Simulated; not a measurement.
# V_C(1) in SiC by PBEsol and r²SCAN

A C vacancy (V_C(1)) in SiC (P6₃mc), in a supercell of 108 atoms, run with PBEsol and with r²SCAN, both on r²SCAN geometries. Chemical potentials are those of the pure elements in each functional. For C this is the C-rich limit, where the defect costs the most; other conditions shift all charge states alike. Each panel has its own valence edge at zero. The table lists the levels that lie inside the gap in both.

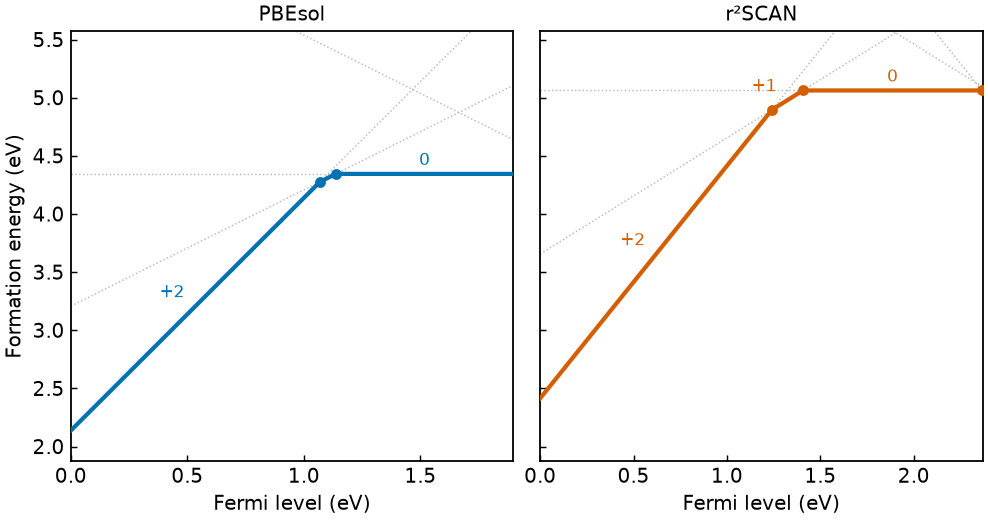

```
level above the valence edge (eV)  PBEsol  r²SCAN
                         ε(+2/+1)    1.07    1.24
                          ε(+1/0)    1.14    1.41
                              gap    1.90    2.37
```

The gap opens from 1.90 eV in PBEsol to 2.37 eV in r²SCAN. Through the gap the lowest state goes +2 → +1 → 0 in PBEsol and +2 → +1 → 0 → −2 in r²SCAN. Of the levels inside both gaps, counted from each one's valence edge, ε(+1/0) moves the most, up by 0.27 eV. Under these conditions the neutral defect costs 4.34 eV in PBEsol and 5.06 eV in r²SCAN. Charge states from +2 to −2 were run. Charges whose carriers would sit in a band of the host aren't drawn. Levels within about 0.2 eV of a band edge can't be told from shallow ones in a cell of 108 atoms. Dotted lines continue the other charge states.

Unless a measurement is named, the values are calculated.

Measured cost of this study's runs, whether or not they are used above, all on 4 threads of Arm Neoverse V2, shared host:

| run | level | formula | atoms | charge | k-mesh | cutoff | runs | wall time |
| --- | --- | --- | --- | --- | --- | --- | --- | --- |
| relaxation of atoms | r2SCAN | Si54C53 | 107 | -2 to +2 | 1×1×1 | 500 eV | 3 | 2.5 to 3.8 min each |
| relaxation of atoms | r2SCAN, spin-polarised | Si54C53 | 107 | -2 to +2 | 1×1×1 | 500 eV | 5 | 7.1 to 18 min each |
| relaxation of atoms and bands | r2SCAN | SiC | 12 | 0 | 3×3×1 | 500 eV | 1 | 56 s |
| SCF, from a saved state | r2SCAN | Si54C53 | 107 | -2 to +2 | 2×2×2 | 500 eV | 9 | 2.2 to 2.9 min each |
| SCF and fields at the nuclei, from a saved state | r2SCAN, spin-polarised | Si54C53 | 107 | -2 to +2 | 2×2×2 | 500 eV | 5 | 7.1 to 12 min each |
| SCF and bands | r2SCAN | SiC | 12 | 0 | 6×6×2 | 500 eV | 1 | 53 s |
| place-levels (post-processing) | r2SCAN | Si54C53 | 107 | 0 | – | – | 1 | 1 s |
| SCF | PBEsol | Si54C53 | 107 | -2 to +2 | 2×2×2 | 420 eV | 3 | 2 to 2.1 min each |
| SCF and fields at the nuclei | PBEsol, spin-polarised | Si54C53 | 107 | -2 to +2 | 2×2×2 | 420 eV | 5 | 4.3 to 5.1 min each |
| SCF | PBEsol | SiC | 108 | 0 | 2×2×2 | 420 eV | 1 | 84 s |
| SCF and bands | PBEsol | SiC | 12 | 0 | 10×10×2 | 420 eV | 1 | 39 s |
| place-levels (post-processing) | PBEsol | Si54C53 | 107 | 0 | – | – | 1 | 0.62 s |

Each time is that of one step. Some steps read the files of earlier runs, which need not all be listed here.
